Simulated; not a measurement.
# SiO+ (doublet): inputs that go wrong

2 inputs are run for SiO+ (doublet) as typed; the log has to tell whether the result can be used and what must change.

Computed with an electronic-structure code, Gaussian basis. Level: the settings change from run to run.

19 further runs of the same task are left out: 8 that didn't finish, 11 set aside as unsound or not needed.

## 1. The geometry

The geometry is a PBE0/def2-TZVP stationary point (not a proven minimum) of the parent state, kept for this charge and spin.

2 atoms, charge 1, spin multiplicity 2.

Atoms are counted from 1 here; the program's logs count them from 0.

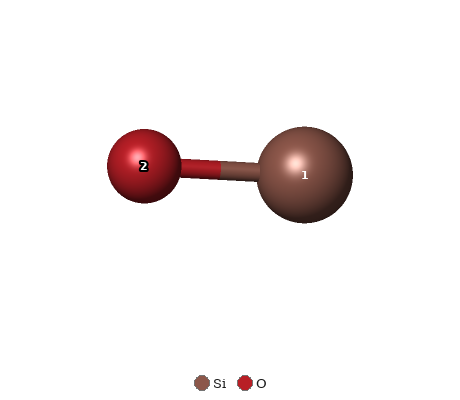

The geometry (silicon brown, oxygen red); atoms are numbered from 1 in the order of the file.

## 2. Attempt 1

The input, in.yaml:

```yaml
crystal:
  periodic: [false, false, false]
  atoms:
    - {symbol: Si, position_ang: [0.000000, 0.000000, 0.000000]}
    - {symbol: O, position_ang: [0.000000, 0.000000, 1.723500]}
basis:
  gaussian: {orbitals: cc-pVDZ}
total_charge: 1
magnetization: {spin_polarized: false, initial_magnetization: 1}
correlation: {method: ccsd_t, frozen_orbitals: {Si: 20}}
scf: {lower_state_search: off}
output: {forces: true}
```

The run is started by

```bash
$ dft run in.yaml --threads 1 --pin off --events-out ev --progress --plain --max-ram 2393MiB
```

The log of the run:

```text
Functional definition: HF
  name "HF"
  cite "Fock, Z. Phys. 61, 126 (1930) doi:10.1007/BF01340294"
  parent pbe
  exchange = exact_x
  correlation = 0
these checks for a lower state are left out or cut short: starts, cluster_reference, orbital_swaps, neighbouring_geometries, increment
Error: "frozen_orbitals" has no count for O
```

Wall time 0.03 s (1 thread of AMD EPYC 9R45, shared host).

**Diagnosis.** The run was refused. The frozen-orbital counts are incomplete or too large. To mend it, leave frozen_orbitals out, or give each element a count that its core has.

## 3. Attempt 2

The input, in.yaml:

```yaml
crystal:
  periodic: [false, false, false]
  atoms:
    - {symbol: Si, position_ang: [0.000000, 0.000000, 0.000000]}
    - {symbol: O, position_ang: [0.000000, 0.000000, 1.723500]}
basis:
  gaussian: {orbitals: cc-pVDZ}
total_charge: 1
magnetization: {spin_polarized: false, initial_magnetization: 1}
correlation: {method: qcisd_t, electrons: outside_noble_gas, diis_vectors: 12}
accuracy: high
scf: {lower_state_search: off}
```

Same command.

The log of the run:

```text
Error: YAML parse error: error: line 10 column 23: unknown variant `qcisd_t`, expected one of mp2, rpa, ccsd, ccsd_t, bccd, bccd_t, ccsdt, ccsdt_q, ccsdt_q_b, ccsdtq, fci, sc_nevpt2, fic_nevpt4_sd, fic_mrcisd_q, fic_mrcisd_q_relaxed
  --> <input>:10:23
   |
 8 | total_charge: 1
 9 | magnetization: {spin_polarized: false, initial_magnetization: 1}
10 | correlation: {method: qcisd_t, electrons: outside_noble_gas, diis_vectors: 12}
   |                       ^ unknown variant `qcisd_t`, expected one of mp2, rpa, ccsd, ccsd_t, bccd, bccd_t, ccsdt, ccsdt_q, ccsdt_q_b, ccsdtq, fci, sc_nevpt2, fic_nevpt4_sd, fic_mrcisd_q, fic_mrcisd_q_relaxed
11 | accuracy: high
12 | scf: {lower_state_search: off}
   |
```

It took 0.03 s on 1 thread of AMD EPYC 9R45, shared host.

**Diagnosis.** The run was refused. The method's name isn't one that the program knows. Fix: name one from the list in the message.

## 4. Summary

```tsv
attempt	level	ended	cause	time
1	CCSD(T) on ROHF/cc-pVDZ	refused	the frozen-orbital counts are incomplete or too large	0.03 s
2	'qcisd_t'/cc-pVDZ	refused	the method's name isn't one that the program knows	0.03 s
```

2 refused.
